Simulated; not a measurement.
# Si3N4: band-structure calculation

- system: Si3N4 (14 atoms in the cell)
- method: DFT PBEsol, scalar-relativistic, plane waves, PAW, no spin polarisation

The structure derives from an entry of the Crystallography Open Database.

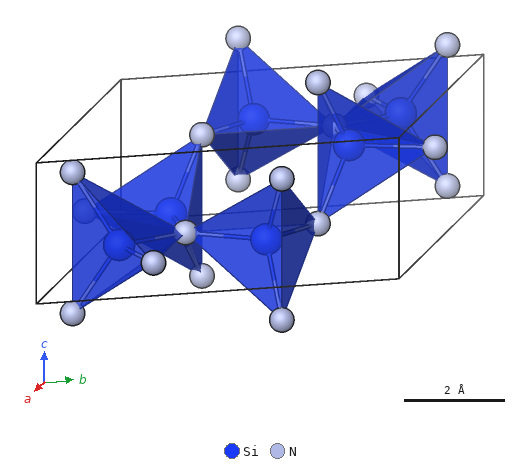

Fig. 1: The structure as given in the input (polyhedral view of the cell of the calculation, seen slightly off an axis; polyhedra are completed across the faces of the cell). An atom can appear more than once, as a periodic image.

## Input file
```yaml
crystal:
  lattice:
    - [7.6240699857, 0.0, 0.0]
    - [-3.8120349928, 6.6026382878, 0.0]
    - [0.0, 0.0, 2.9105870511]
  atoms:
    - { symbol: Si, position: [0.7675676605, 0.1739277147, 0.25] }
    - { symbol: Si, position: [0.5936399459, 0.7675676605, 0.75] }
    - { symbol: Si, position: [0.8260722853, 0.5936399459, 0.25] }
    - { symbol: Si, position: [0.2324323395, 0.8260722853, 0.75] }
    - { symbol: Si, position: [0.4063600541, 0.2324323395, 0.25] }
    - { symbol: Si, position: [0.1739277147, 0.4063600541, 0.75] }
    - { symbol: "N", position: [0.0296346692, 0.3300009969, 0.25] }
    - { symbol: "N", position: [0.6996336723, 0.0296346692, 0.75] }
    - { symbol: "N", position: [0.6699990031, 0.6996336723, 0.25] }
    - { symbol: "N", position: [0.9703653308, 0.6699990031, 0.75] }
    - { symbol: "N", position: [0.3003663277, 0.9703653308, 0.25] }
    - { symbol: "N", position: [0.3300009969, 0.3003663277, 0.75] }
    - { symbol: "N", position: [0.6666666667, 0.3333333333, 0.25] }
    - { symbol: "N", position: [0.3333333333, 0.6666666667, 0.75] }
basis:
  ecutwfc: 420
kpoints:
  mp_grid: { grid: [6, 6, 8] }
  band_path:
    path:
      - [[0.0, 0.0, 0.0], [0.5, 0.0, 0.0], [0.33333333, 0.33333333, 0.0], [0.0, 0.0, 0.0], [0.0, 0.0, 0.5], [0.5, 0.0, 0.5], [0.33333333, 0.33333333, 0.5], [0.0, 0.0, 0.5]]
      - [[0.5, 0.0, 0.5], [0.5, 0.0, 0.0]]
      - [[0.33333333, 0.33333333, 0.5], [0.33333333, 0.33333333, 0.0]]
    npoints: 10
hamiltonian:
  xc: pbesol
scf:
  occupations: { method: gaussian, width: 0.02 }
  n_extra_bands: 35
output:
  forces: true
  stress: true
  eigenvalues: true
  populations: true
  dos: { projected: true, de: 0.02, nscf_kmesh: { grid: [9, 9, 12] } }
  bader: false
```

Hardware: 4 threads of AMD EPYC (Zen 3), 32 GiB of memory available, shared host.

Launched with:
```bash
dft run input.yaml --threads 4 --pin off --max-ram 10240MiB --backend cpu --events-out ev --progress --plain --runs-dir out
```

## The program's output
```
scf.n_extra_bands = 35 over 32 filled bands (N_el = 64.0): the run solves 67 bands
Engine: dft, x86_64-unknown-linux-gnu
Pseudopotentials: kind: paw
Pseudopotential: Si, paw, valence charge 4, recommended cutoff 420 eV (normal), Si.paw
Pseudopotential: N, paw, valence charge 5, recommended cutoff 420 eV (normal), N.paw
Functional definition: PBEsol
  exchange = pbesol_x
  correlation = pbesol_c
Crystal: 14 atoms, lattice volume = 146.516 Å³
Basis set: ecut = 420 eV, 2859 PW (Γ), exchange–correlation on 108×108×40 points (8 copies of the dense FFT grid, shifted against one another)
Bands: 67, of which v1, the nominal top of the filled ones, is band 32 counted from 1 (31 counted from 0)
Symmetry: 12 space group operations
Space group: P63/m (ITA 176), of the structure as read, at distance tolerance 5.3e-5 Å
k-points: 40 of 288
Non-local potential: Si, projectors of the file, l = 0: 2, l = 1: 2, l = 2: 2
Non-local potential: N, projectors of the file, l = 0: 2, l = 1: 2, l = 2: 1
PAW form: soft (Blöchl's): semilocal exchange-correlation on the pseudo side does not see the compensation charge
PAW frozen core: Si, regenerated for the run's functional, and the local potential with it (the file was generated under x = pbe(κ = 0.804, μ = 0.2195149727645171), c = pbe(β = 0.06672455060314922))
PAW frozen core: N, regenerated for the run's functional, and the local potential with it (the file was generated under x = pbe(κ = 0.804, μ = 0.2195149727645171), c = pbe(β = 0.06672455060314922))
PAW one-centre angular grid: Si, 110 points (default); XC on 64 Gauss nodes
PAW one-centre angular grid: N, 110 points (default); XC on 64 Gauss nodes
Initial density: superposition of atomic densities (neutral atoms: chi_scale 0, normalization atom), corrected by the library's trained network
Initial wavefunctions: pseudopotential atomic-orbital guess
Functional: x = pbesol(κ = 0.804, μ = 0.12345679012345678), c = pbesol(β = 0.046)
SCF iter   1: F=—  HF=-6773.841826 eV  |F-HF|=—  |Δ(HF+E_count)|=         —  Δρ=9.82e-3  dr2=1.35e-1  ethr=1.77e-3  ⟨swp⟩=6.0  Hψ=13502  notcnv=0  defer=331
preconditioner: auto → Resta (q_TF=auto, 2.377 Å⁻¹)  ε∞=3.0  [insulator: Δε(μ)=4.077 eV  Ē_g=17.400 eV  σ=0.020 eV  W_gap=1.00  n_scr=32 (ndim 8)  ℏωp=24.5 eV  f_vac=0.035  D(μ)=0.00/eV (n_scr^D=0)  ε∞_Penn≈3.0]
SCF iter   2: F=—  HF=-6773.803042 eV  |F-HF|=—  |Δ(HF+E_count)|=   3.88e-2  Δρ=1.65e-3  dr2=2.68e-3  ethr=2.11e-4  ⟨swp⟩=2.8  Hψ=4394  notcnv=0  defer=1158
SCF iter   3: F=—  HF=-6773.803094 eV  |F-HF|=—  |Δ(HF+E_count)|=   5.20e-5  Δρ=8.58e-4  dr2=7.30e-4  ethr=4.19e-6  ⟨swp⟩=1.4  Hψ=1716  notcnv=0  defer=1158
SCF iter   4: F=—  HF=-6773.803189 eV  |F-HF|=—  |Δ(HF+E_count)|=   9.42e-5  Δρ=1.11e-4  dr2=1.36e-5  ethr=1.14e-6  ⟨swp⟩=2.6  Hψ=2840  notcnv=0  defer=1158
SCF iter   5: F=—  HF=-6773.803312 eV  |F-HF|=—  |Δ(HF+E_count)|=   1.23e-4  Δρ=4.98e-5  dr2=2.91e-6  ethr=2.12e-8  ⟨swp⟩=2.0  Hψ=2665  notcnv=0  defer=1158
SCF iter   6: F=—  HF=-6773.803313 eV  |F-HF|=—  |Δ(HF+E_count)|=   6.34e-7  Δρ=1.26e-5  dr2=2.35e-7  ethr=4.55e-9  ⟨swp⟩=2.1  Hψ=2360  notcnv=0  defer=1158
SCF iter   7: F=-6773.803313 eV  HF=-6773.803313 eV  |F-HF|=1.14e-8  |Δ(HF+E_count)|=   1.15e-7  Δρ=2.37e-6  dr2=1.16e-8  ethr=1.56e-10  ⟨swp⟩=12.2  Hψ=16682  notcnv=0
SCF 1 converged in 7 iterations: F = -6773.803313 eV  dr2 = 1.16e-8
  greatest PAW one-centre occupation: 0.789 electrons in one spin orbital (limit 2), on the N atom at site 13 (counted from 0), in its partial waves of l = 0
NSCF: frozen V_eff on 93 k-points
NSCF: frozen V_eff on 105 k-points
SCF converged after 7 iterations
Free energy (F): -6773.803313 eV
Harris-Foulkes:  -6773.803313 eV  (|F-HF|=1.14e-8)
Internal energy: -6773.803313 eV  (E = F + TS)
E sigma→0 (E₀):  -6773.803313 eV
Fermi energy:    10.210271 eV
--- Per-component energies (eV) ---
  E_band       = 53.665373
  E_kinetic    = 1346.572320
  E_local      = -2149.639130  (includes V_loc(G=0)·N_el)
  E_nonlocal   = 511.635328
  E_hartree    = 713.887618
  E_xc         = -818.402115
  E_vxc        = -907.970251  (∫ρ·V_xc dr)
  E_paw        = -3979.163338  (= ΣΔE_a)
  E_vpaw       = -174.712779  (= ΣTr[D̂ρ^β])
  E_aug_tail   = 0.000809  (compensation charges beyond the density's cutoff)
  E_ewald      = -2399.108960
  E_core_change = 0.414155  (= ΣΔE_core)
  E_smearing   = -0.000000  (= −TS)
  E_closure    = -0.000000  (closes the sum)
  Σ components = -6773.803313   (vs F -6773.803313, Δ=0.00e0)
--- Forces (eV/Å), atoms counted from 1 ---
  atom   1  Si    -0.00183855     0.00408082     0.00000000
  atom   2  Si    -0.00445337     0.00044817     0.00000000
  atom   3  Si    -0.00261481    -0.00363264     0.00000000
  atom   4  Si     0.00183855    -0.00408082     0.00000000
  atom   5  Si     0.00445337    -0.00044817     0.00000000
  atom   6  Si     0.00261481     0.00363264     0.00000000
  atom   7  N     -0.00221671    -0.00217797     0.00000000
  atom   8  N      0.00077783    -0.00300871     0.00000000
  atom   9  N      0.00299453    -0.00083074     0.00000000
  atom  10  N      0.00221671     0.00217797     0.00000000
  atom  11  N     -0.00077783     0.00300871     0.00000000
  atom  12  N     -0.00299453     0.00083074     0.00000000
  atom  13  N     -0.00000000     0.00000000     0.00000000
  atom  14  N      0.00000000    -0.00000000     0.00000000
  max |Σ_I F_I| component: 3.25e-18 eV/Å
--- Stress (GPa, compression-positive) ---
        0.037785       0.000000       0.000000
       -0.000000       0.037785       0.000000
        0.000000       0.000000       0.005054
  P = ⅓ Tr σ = 0.0269 GPa (0.269 kbar)
--- Band table (eV; the first three rows and the last of 40) ---
  k-point 0: bands = ["-10.0428", "-8.5664", "-8.5664", "-7.9447", "-7.8025", "-7.8025", "-6.5445", "-6.2280", "0.0300", "0.0300", "0.1184", "0.7503", "0.7503", "2.2617", "2.2617", "3.1172", "3.5604", "4.0641", "4.0641", "4.2501", "4.2501", "4.8120", "4.8120", "4.8410", "5.3566", "6.5832", "6.5832", "6.8187", "6.8187", "7.6485", "7.7342", "7.9205", "12.3117", "12.7090", "12.8991", "12.8991", "13.2008", "13.2008", "13.8994", "15.4583", "16.0178", "16.0178", "16.6596", "17.5252", "17.5252", "17.7997", "17.7997", "17.8565", "18.4613", "18.4613", "18.5213", "18.5213", "19.3218", "19.3276", "19.3276", "19.5417", "20.1411", "20.1411", "20.4149", "20.4149", "21.5496", "22.0457", "22.6656", "22.8032", "22.8032", "23.6613", "23.7939"]
  k-point 1: bands = ["-9.8544", "-8.3967", "-8.3967", "-7.8129", "-7.6556", "-7.6556", "-6.4690", "-6.1994", "0.0527", "0.0527", "0.2394", "0.7825", "0.7825", "2.3296", "2.3296", "2.7790", "3.1305", "3.5412", "3.5412", "3.6257", "3.6257", "4.5944", "4.7160", "4.7160", "4.7764", "6.5429", "6.5429", "6.8525", "6.8525", "7.0321", "7.1988", "8.1087", "13.3286", "13.4486", "13.7531", "13.7531", "13.7593", "13.7593", "14.2268", "15.5389", "15.8183", "15.8183", "17.0693", "17.0871", "17.0871", "17.2122", "17.2122", "17.3985", "17.5615", "17.5615", "18.3448", "18.3448", "18.7614", "19.2928", "19.2928", "19.5783", "20.5379", "20.5379", "21.0390", "21.0390", "21.2033", "21.9201", "22.2279", "22.8598", "22.8598", "23.7244", "24.0067"]
  k-point 2: bands = ["-9.3112", "-7.9222", "-7.9222", "-7.4682", "-7.2675", "-7.2675", "-6.2936", "-6.1970", "-0.1759", "-0.1759", "0.5379", "0.5379", "0.5577", "1.4107", "2.3113", "2.3113", "2.6077", "2.6393", "2.6393", "3.0705", "3.0705", "3.5425", "4.4938", "4.6617", "4.6617", "5.8983", "6.4393", "6.4393", "6.5080", "6.7896", "6.7896", "8.0515", "13.6655", "13.6655", "14.5272", "14.7140", "14.7140", "14.9585", "15.1850", "15.7189", "15.7189", "15.9056", "15.9167", "15.9167", "16.4877", "16.8758", "16.8758", "17.0116", "17.0116", "17.4950", "18.1139", "18.6273", "18.6273", "19.4804", "19.4804", "20.0464", "20.4444", "20.9373", "20.9373", "21.1529", "21.6700", "21.6700", "22.2239", "23.4688", "23.4688", "23.5686", "23.5686"]
  k-point 39: bands = ["-7.5013", "-7.5013", "-6.8969", "-6.8969", "-6.8777", "-6.8777", "-6.2098", "-6.2098", "-1.0316", "-1.0316", "-0.4011", "-0.4011", "-0.1608", "-0.1608", "1.6005", "1.6005", "1.9044", "1.9044", "3.2774", "3.2774", "3.5082", "3.5082", "3.7593", "3.7593", "5.3626", "5.3626", "6.2091", "6.2091", "6.7179", "6.7179", "6.9913", "6.9913", "12.9879", "12.9879", "13.7970", "13.7970", "14.1572", "14.1572", "14.3514", "14.3514", "14.5982", "14.5982", "15.6087", "15.6087", "17.0255", "17.0255", "17.9306", "17.9306", "18.4388", "18.4388", "18.7911", "18.7911", "19.8688", "19.8688", "20.4788", "20.4788", "20.5958", "20.5958", "21.8964", "21.8964", "22.7163", "22.7163", "23.0529", "23.0529", "24.2204", "24.2204", "24.3920"]
--- Löwdin populations: 14 sites ---
  site symbol       q [e]
     0     Si      2.5803
     1     Si      2.5803
     2     Si      2.5803
     3     Si      2.5803
     4     Si      2.5803
     5     Si      2.5803
     6      N      5.9481
     7      N      5.9481
     8      N      5.9481
     9      N      5.9481
    10      N      5.9481
    11      N      5.9481
    12      N      5.9578
    13      N      5.9578
  spilling = 0.014285 (of n_electrons = 64.000000)
```

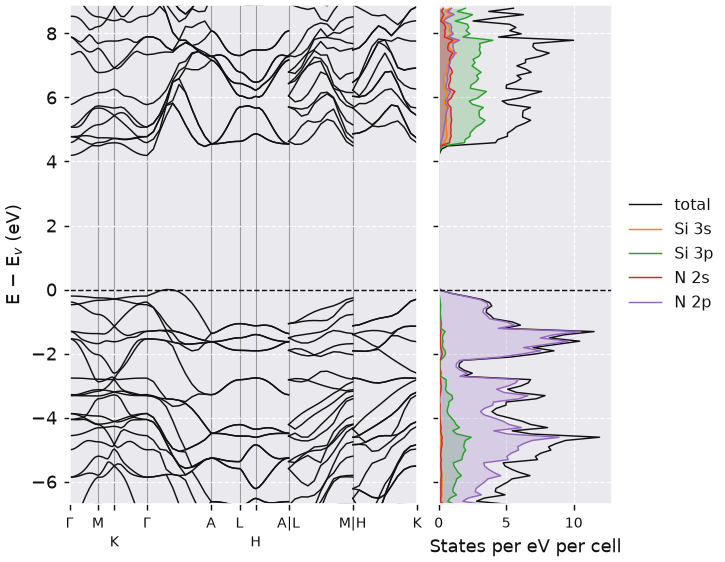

Fig. 2: Band structure along Γ–M–K–Γ–A–L–H–A|L–M|H–K and density of states (projected on Löwdin-orthogonalised atomic shells), with energies from the valence-band top. There is a gap of 4.19 eV on this path, indirect, from between Γ and A to Γ.

## Key numbers

- outcome: converged
- space group (tolerance 0.01 Å): P6₃/m (176)
- electrons treated: 64
- free energy: −6773.8033 eV
- Fermi energy: 10.210 eV
- gap on the k-point mesh: 4.20 eV
- gap on the band path: 4.19 eV
- pressure: 0.03 GPa
- largest force (length of the vector): 0.004 eV/Å
- wall time: 24 s (CPU time 95 s)
- peak memory: 0.95 GiB
